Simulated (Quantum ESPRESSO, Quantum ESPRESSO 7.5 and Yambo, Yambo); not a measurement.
# How the form of the self-energy moves the gap of WS2 (2H monolayer)

Aim: compare treatments of exchange, screening and correlation for the gap of WS2 (2H monolayer).

Main program and level: Quantum ESPRESSO 7.5 and Yambo 5.3.0; PBE and many-body steps on it, plane waves.

**The experiments to reproduce.**

- Gap 2.4 eV: quasiparticle direct gap at K, n=1 exciton energy plus estimated binding energy; reflectance contrast with empirical exciton scaling; 70 K; monolayer (exfoliated uncapped monolayer on fused silica) on fused silica (“Coulomb engineering of the bandgap in 2D semiconductors”, 2017, arxiv:1702.01204).

- Gap 2.72 eV: quasiparticle gap from STS in WS2 area away from isolated Mo atoms; STS; 87 K; monolayer on graphite (“Microscopic basis for the band engineering of Mo1−xWxS2-based heterojunction”, 2015, pmc:4595798).

- Gap 2.101 eV: optical gap, A exciton (X_A) absorption maximum at K; monochromated EELS in STEM; 150 K; monolayer (“Nanoscale modification of WS2 trion emission by its local electromagnetic environment”, 2021, arxiv:2102.06140).

- Gap 2.14 eV: transport (quasiparticle) gap of monolayer from electron and hole threshold voltage difference; ionic liquid gated FET transport; 240 K; monolayer (exfoliated monolayer on SiO2/Si covered by DEME-TFSI ionic liquid) (“Mono- and Bilayer WS2 Light-Emitting Transistors”, 2014, arxiv:1403.7551).

- Gap 2.014 eV: optical gap at K, neutral exciton (X0) PL peak; not the quasiparticle gap; photoluminescence, 532 nm excitation, Voigt fit; 300 K; monolayer (as-exfoliated uncapped monolayer on SiO2) on SiO2/Si (“Influence of direct deposition of dielectric materials on the optical response of monolayer WS2”, 2021, arxiv:2104.09893).

This is a selection; 30 further reports are not listed.

**1. Starting point**

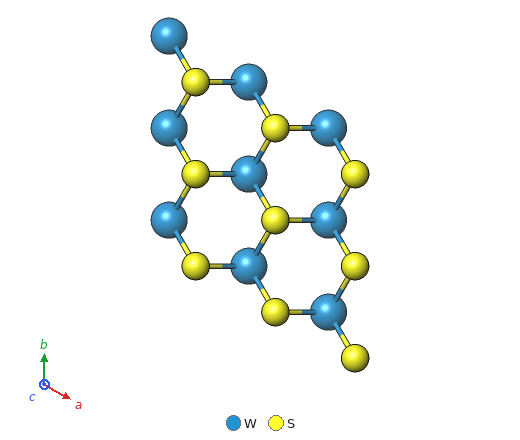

The starting structure, seen from above (tungsten blue, sulfur yellow). 3×3×1 cells are drawn.

The cell holds 3 atoms: 1 W and 2 S. Cell: a = 3.187 Å, b = 3.187 Å, c = 16.000 Å, α = 90.0°, β = 90.0°, γ = 120.0°. Vacuum lies along c.

The structure was relaxed with PBE. The runs that relaxed it are not among those shown. Spin-orbit coupling is left out unless a step names it.

**2. Empty states on the mesh, 9×9×1 mesh, 200 bands**

This step: Quantum ESPRESSO 7.5; DFT, PBE, plane waves, norm-conserving pseudopotentials.

The sums over transitions need many empty states on a uniform mesh; this step solves for them.

The input, pw.in:

```
&control
  calculation = 'nscf'
  prefix = 'x'
  outdir = 'o'
  pseudo_dir = 'pseudo'
/
&system
  ibrav = 0
  nat = 3
  ntyp = 2
  ecutwfc = 62.0
  nbnd = 200
  force_symmorphic = .true.
/
&electrons
  conv_thr = 1e-9
  electron_maxstep = 80
  diago_full_acc = .true.
  diago_thr_init = 5e-6
/
ATOMIC_SPECIES
  W 183.84 W.upf
  S 32.06 S.upf
CELL_PARAMETERS angstrom
  3.1870569639 0.0000000000 0.0000000000
  -1.5935284820 2.7600722941 0.0000000000
  0.0000000000 0.0000000000 16.0000000000
ATOMIC_POSITIONS crystal
  W 0.3333333333 0.6666666667 0.5000000000
  S 0.6666666667 0.3333333333 0.5982117567
  S 0.6666666667 0.3333333333 0.4017882433
K_POINTS automatic
  9 9 1 0 0 0
```

The run is started by

```sh
OMP_NUM_THREADS=1 mpirun -n 4 pw.x -nk 4 -in pw.in > pw.out
```

The log of the run:

```text
Program PWSCF v.7.5 starts

     This program is part of the open-source Quantum ESPRESSO suite
     for quantum simulation of materials; please cite
         "P. Giannozzi et al., J. Phys.:Condens. Matter 21 395502 (2009);
         "P. Giannozzi et al., J. Phys.:Condens. Matter 29 465901 (2017);
         "P. Giannozzi et al., J. Chem. Phys. 152 154105 (2020);
     in publications or presentations arising from this work. More details at

     Atomic positions and unit cell read from directory:
     o/x.save/

     Message from routine setup:
[...]
k = 0.0000 0.2566 0.0000 (  7883 PWs)   bands (ev):

[...]
[... 13 further rows ...]
    66.6827  66.8960  66.9301  67.4412  67.6705  67.7183  67.8864  68.2864
    68.3679  68.5630  68.8763  68.9479  69.4085  69.5082  69.8251  69.8878

          k = 0.0000 0.3849 0.0000 (  7849 PWs)   bands (ev):

     [... further k-points ...]

     highest occupied, lowest unoccupied level (ev):     0.6473    2.4581

     XML data file, pseudopotentials, collected wavefunctions

=------------------------------------------------------------------------------=
   JOB DONE.
=------------------------------------------------------------------------------=
```

Wall time 51 s (4 MPI ranks of Arm Neoverse V2, shared host); peak memory 0.77 GiB; 3.4 min of CPU time.

This step gave:

```yaml
gap: 1.811 eV
k_of_the_valence_top: 0.3333, 0.3333, 0
k_of_the_conduction_bottom: 0.3333, 0.3333, 0
least_direct_gap: 1.811 eV
k_points_computed: 12
lowest_point_of_the_top_converged_band_above_the_valence_top: 67.0844 eV
```

On this mesh the gap is 1.811 eV.

The density comes from a self-consistent run that is not shown.

**3. Conversion and set-up**

This step: Yambo 5.3.0; conversion and set-up on PBE, plane waves, norm-conserving pseudopotentials.

The states are converted to the many-body program's format and the q mesh is built.

The run is started by

```sh
(cd o/x.save; p2y > p2y.log; mv SAVE ../..); yambo > setup.log
```

The log of the run:

```text
 Yambo, version 5.3.0

 [02] CORE Variables Setup
 =========================

  [02.01] Unit cells
  ==================

  Cell kind             :  HCP
  Atoms in the cell     :  W  S
  number of W  atoms    :  1
  number of S  atoms    :  2

  List of atomic masses
  Mass of W     :  183.8400
  Mass of S     :  32.06000

  List of atomic coordinates    : [cc]
  W1       : -0.36412E-09   3.4772       15.118      order 1
  S1       :   3.01133   1.73859  18.08730  order 2
  S2       :   3.01133   1.73859  12.14832  order 3

[...]
K/Q-points units:
 rlu = crystal or reduced units; cc = cartesian coordinates; iku = interal k-units

 Q [ 1]         [rlu]:  0.000000  0.000000  0.000000
 Q [ 2]         [rlu]: -0.63764E-17  0.11111       0.0000
 Q [ 3]         [rlu]: -0.12753E-16  0.22222       0.0000
[...]
Q [ 8]         [rlu]:  0.111111  0.333333  0.000000
 Q [ 9]         [rlu]:  0.111111  0.444444  0.000000
 Q [10]         [rlu]:  0.222222  0.222222  0.000000
 Q [11]         [rlu]:  0.222222  0.333333  0.000000
 Q [12]         [rlu]:  0.333333  0.333333  0.000000

  [03.01] X indexes
  =================

   [03.01.01] Sigma indexes
   ========================

 [06] Game Over & Game summary
```

**4. G0W0, Godby-Needs plasmon pole**

G0W0 replaces the xc potential by the self-energy, built once from these orbitals. Only a window of levels is corrected, while the sums run over the empty bands that the input names.

This step: G0W0 on PBE, plane waves, norm-conserving pseudopotentials.

The input, gw2.in:

```
HF_and_locXC
gw0
dyson
ppa
em1d
rim_cut
rim_w
RandQpts= 3000000
RandGvec= 100 RL
CUTGeo= "slab z"
RandGvecW= 9 RL
EXXRLvcs= 62 Ry
VXCRLvcs= 248 Ry
Chimod= "HARTREE"
% BndsRnXp
 1 | 99 |
%
NGsBlkXp= 9.5 Ry
% LongDrXp
 1 | 1 | 0 |
%
% GbndRnge
 1 | 99 |
%
DysSolver= "n"
ExtendOut
PPAPntXp= 27.21138 eV
% QPkrange
 12 | 12 | 12 | 15 |
 1 | 1 | 12 | 15 |
%
```

The run is started by

```sh
OMP_NUM_THREADS=1 mpirun -n 4 yambo -F gw2.in -J gw2 -C gw2 > gw2.log
```

The log of the run:

```text
 Yambo, version 5.3.0

 [02] CORE Variables Setup
 =========================

  [... cell, symmetries and grids as in the set-up ...]

  [02.05] Energies & Occupations
  ==============================

  [X] === General ===
  [X] Electronic Temperature                        :  0.000000  0.000000 [eV K]
  [X] Bosonic    Temperature                        :  0.000000  0.000000 [eV K]
  [X] Finite Temperature mode                       : no
  [X] El. density                                   :  0.18473E+24 [cm-3]
  [X] Fermi Level                                   :  0.647322 [eV]

  [X] === Gaps and Widths ===
  [X] Conduction Band Min                           :  1.810782 [eV]
  [X] Valence Band Max                              :  0.000000 [eV]
  [X] Filled Bands                                  :  13
  [X] Empty Bands                                   :   14  200
  [X] Direct Gap                                    :  1.810782 [eV]
  [X] Direct Gap localized at k                     :  12
  [X] Indirect Gap                                  :  1.810782 [eV]
  [X] Indirect Gap between kpts                     :  12  12
  [X] Last valence band width                       :  1.187659 [eV]
  [X] 1st conduction band width                     :  1.059072 [eV]

 [03] Transferred momenta grid and indexing
 ==========================================

 IBZ Q-points                                      :  12
 BZ  Q-points                                      :   81

 K/Q-points units:
 rlu = crystal or reduced units; cc = cartesian coordinates; iku = interal k-units

 Q [ 1]         [rlu]:  0.000000  0.000000  0.000000
 Q [ 2]         [rlu]: -0.63764E-17  0.11111       0.0000
 Q [ 3]         [rlu]: -0.12753E-16  0.22222       0.0000
 Q [ 4]         [rlu]: -0.19129E-16  0.33333       0.0000
 Q [ 5]         [rlu]: -0.25505E-16  0.44444       0.0000
 Q [ 6]         [rlu]:  0.111111  0.111111  0.000000
 Q [ 7]         [rlu]:  0.111111  0.222222  0.000000
 Q [ 8]         [rlu]:  0.111111  0.333333  0.000000
 Q [ 9]         [rlu]:  0.111111  0.444444  0.000000
 Q [10]         [rlu]:  0.222222  0.222222  0.000000
 Q [11]         [rlu]:  0.222222  0.333333  0.000000
 Q [12]         [rlu]:  0.333333  0.333333  0.000000

 [04] Coloumb potential Random Integration (RIM)
 ===============================================

 Performing RIM of v_slab

  [04.01] RIM initialization
  ==========================

  * Diagonal components only detected *

  8 x (sBL volume)        :  0.025794 [a.u.]
  sBZ random points       :  3000000
  Points outside the sBZ  :  24001124
  RL volume               :  0.261164 [a.u.]
  Integrated volume       :  0.261151 [a.u.]

  [04.02] RIM integrals
  =====================

  Gamma point sphere radius             :  0.031428 [a.u.]
  Points outside the sphere             :  2398760
  [Int_sBZ(q=0) 1/q^2]*(Vol_sBZ)^(-1/3) =:  7.374923
                                 should be <:  7.795600

  Summary of Coulomb integrals for non-metallic bands |Q|[au] RIM/Bare

  Q [1] 0.100000E-4 0.946037 * Q [2] 0.133850 0.949329
  Q [6] 0.231835 1.008287 * Q [3] 0.267700 1.013161
  Q [7] 0.354134 1.014171 * Q [4] 0.401550 1.012730
  Q [10] 0.463670 1.010442 * Q [8] 0.482603 1.009843
  Q [5] 0.535400 1.008294 * Q [11] 0.583438 1.007045
  Q [9] 0.613377 1.006430 * Q [12] 0.695504 1.005001
  Non-periodic chartesian directions : none
  Optical renormalization            :  30.23562 [au]
  Polarizability dimension           : length

 [05] Coloumb potential CutOffslab
 =================================

 Cut directionsZ
 Slab Cutoff:Z
 Symmetry test passed : yes

 [06] Dipoles
 ============

  [06.01] Setup: observables and procedures
  =========================================

  [WARNING] [x,Vnl] slows the Dipoles computation. To neglect it rename the ns.kb_pp file

 [07] Dynamic Dielectric Matrix (PPA)
 ====================================

 [WR./gw2//ndb.pp]---------------------------------------------------------------
[...]
<13|nlXC|13> = -15.29485  0.11381E-16 <13|lXC|13> = -14.44371  0.47204E-16
 <14|nlXC|14> = -10.50548 -0.65129E-18 <14|lXC|14> = -15.14410 -0.47204E-16
 <15|nlXC|15> = -10.50548 -0.15604E-17 <15|lXC|15> = -15.14411 -0.37763E-15

  Corrections @ K [12] :  [eV]
 <12|nlXC|12> = -17.31797  0.34140E-18 <12|lXC|12> = -14.09709  0.47204E-16
 <13|nlXC|13> = -15.61130 -0.94840E-17 <13|lXC|13> = -15.21879  0.94408E-16
 <14|nlXC|14> = -12.09068  0.12898E-17 <14|lXC|14> = -16.30568 -0.23629E-31
 <15|nlXC|15> = -9.213368  0.21319E-18 <15|lXC|15> = -14.23285  0.94408E-16

  [08.01] Hartree-Fock occupations report
  =======================================

  [Hartree-Fock] === General ===
  [Hartree-Fock] Electronic Temperature             :  0.000000  0.000000 [eV K]
  [Hartree-Fock] Bosonic    Temperature             :  0.000000  0.000000 [eV K]
  [Hartree-Fock] Finite Temperature mode            : no
  [Hartree-Fock] El. density                        :  0.18473E+24 [cm-3]
  [Hartree-Fock] Fermi Level                        :  0.647322 [eV]

  [Hartree-Fock] === Gaps and Widths ===
  [Hartree-Fock] Conduction Band Min                :  2.095960 [eV]
  [Hartree-Fock] Valence Band Max                   : -0.156652 [eV]
  [Hartree-Fock] Filled Bands                       :  13
  [Hartree-Fock] Empty Bands                        :   14  200
  [Hartree-Fock] Direct Gap                         :  2.707390 [eV]
  [Hartree-Fock] Direct Gap localized at k          :  11
  [Hartree-Fock] Indirect Gap                       :  2.252612 [eV]
  [Hartree-Fock] Indirect Gap between kpts          :   2   7
  [Hartree-Fock] Last valence band width            :  1.031007 [eV]
  [Hartree-Fock] 1st conduction band width          :  5.412517 [eV]

 [09] Dyson equation: Newton solver
 ==================================

  [09.01] RIM-W interpolation
  ===========================

  [WARNING] RIM-W works only for 2D semiconductors with slab cutoff
  Found compatible q grid: 2D
  q_min[ 1 ]:  0.11111      0.12925E-11   0.0000     [rlu]
   0.111111  0.055556  0.000000 [iku]
  q_min[ 2 ]:  0.63764E-17  0.11111       0.0000     [rlu]
   0.63764E-17  0.11111       0.0000     [iku]
  G-vectors :   9
  G-vectors loaded:   63
  Number of interpolated frequencies:  2

  Evaluating coefficients q = 0
  Evaluating coefficients q = 0

  [09.02] RIM-W integrals
  =======================

  8 x (sBL volume)        :  0.025794 [a.u.]
  sBZ random points       :  3000000
  Points outside the sBZ  :  24001124
  RL volume               :  0.261164 [a.u.]
  Integrated volume       :  0.261151 [a.u.]

  [09.03] RIM integrals
  =====================

  Comparison between head Wc = W - v averages: < Wc > [au] RIM-W/RIM

   < -Wc [Q = 1] > 0.278168E-1 0.392617E-4 * < -Wc [Q = 2] > 0.005188 0.005069
   < -Wc [Q = 3] > 0.001077 0.001061 * < -Wc [Q = 4] > 0.389852E-3 0.386466E-3
   < -Wc [Q = 5] > 0.183611E-3 0.182589E-3 * < -Wc [Q = 6] > 0.001524 0.001497
   < -Wc [Q = 7] > 0.537439E-3 0.532092E-3 * < -Wc [Q = 8] > 0.242114E-3 0.240673E-3
   < -Wc [Q = 9] > 0.127470E-3 0.126946E-3 * < -Wc [Q = 10] > 0.269327E-3 0.267705E-3
   < -Wc [Q = 11] > 0.146557E-3 0.145976E-3 * < -Wc [Q = 12] > 0.905772E-4 0.903212E-4

  Comparison between head Wc = W - v averages: < Wc > [au] RIM-W/RIM

   < -Wc [G = 1,G`=0] > 0.278168E-1 0.392617E-4 * < -Wc [G = 2,G`=0] >-0.001383 0.000000
   < -Wc [G = 3,G`=0] >-0.001383 0.000000 * < -Wc [G = 4,G`=0] >-0.593621E-6  0.00000
   < -Wc [G = 5,G`=0] >-0.593621E-6  0.00000 * < -Wc [G = 6,G`=0] > 0.100028E-3  0.00000
   < -Wc [G = 7,G`=0] > 0.100028E-3  0.00000 * < -Wc [G = 8,G`=0] >-0.142937E-4  0.00000
   < -Wc [G = 9,G`=0] >-0.142937E-4  0.00000

 [10] G0W0 (W PPA)
 =================

 [  GW  ] Bands range     :    1   99
 [GW/PPA] G damping       :  0.100000 [eV]

 QP @ state[ 1 ] K range:  1  1
 QP @ state[ 1 ] b range:  12  15
 QP @ state[ 2 ] K range:  12  12
 QP @ state[ 2 ] b range:  12  15

  Sc/G bands                                       :    1   99
  Sc/G damping                                     :  0.100000 ev
  Sc bands terminator                              : no
  Sx RL components                                 :   7845

  QP @ state[ 1 ] K range                          :  1  1
  QP @ state[ 1 ] b range                          :  12  15
  QP @ state[ 2 ] K range                          :  12  12
  QP @ state[ 2 ] b range                          :  12  15
  GF energies kind                                 : Perdew, Burke & Ernzerhof(X)+Perdew, Burke & Ernzerhof(C)
  GF WF`s kind                                     : Perdew, Burke & Ernzerhof(X)+Perdew, Burke & Ernzerhof(C)
  Xs energies kind                                 : Perdew, Burke & Ernzerhof(X)+Perdew, Burke & Ernzerhof(C)
  Xs WF`s kind                                     : Perdew, Burke & Ernzerhof(X)+Perdew, Burke & Ernzerhof(C)

 [14] Game Over & Game summary
```

This step gave:

```yaml
g0w0_gap_on_the_points_computed: 2.865 eV
starting_gap_on_the_mesh: 1.811 eV
k_of_the_valence_top: 0.3333, 0.3333, 0
k_of_the_conduction_bottom: 0.3333, 0.3333, 0
least_direct_g0w0_gap_on_the_computed_points: 2.865 eV
z_at_the_valence_top: 0.7676
z_at_the_conduction_bottom: 0.7673
```

The gap on the mesh goes from 1.81 eV to 2.87 eV, a correction of +1.05 eV.

(Part 1 of 2 ends here.)

[Paths, hosts, dates, memory and timing lines, banners, echoed tables and standing remarks are left out of the program output.]

[Logs are printed without paths, hosts, clocks, repeated set-up lines and the standing remarks that a program may print on its own settings, such as how far it seeks lower states.]

[Runs of the session that timed out or met a known fault of the program may be left out.]

[Hosts, paths, dates, database ids (printed as entryN), source tags and the programs' standing remarks are cut or masked in the printed files.]
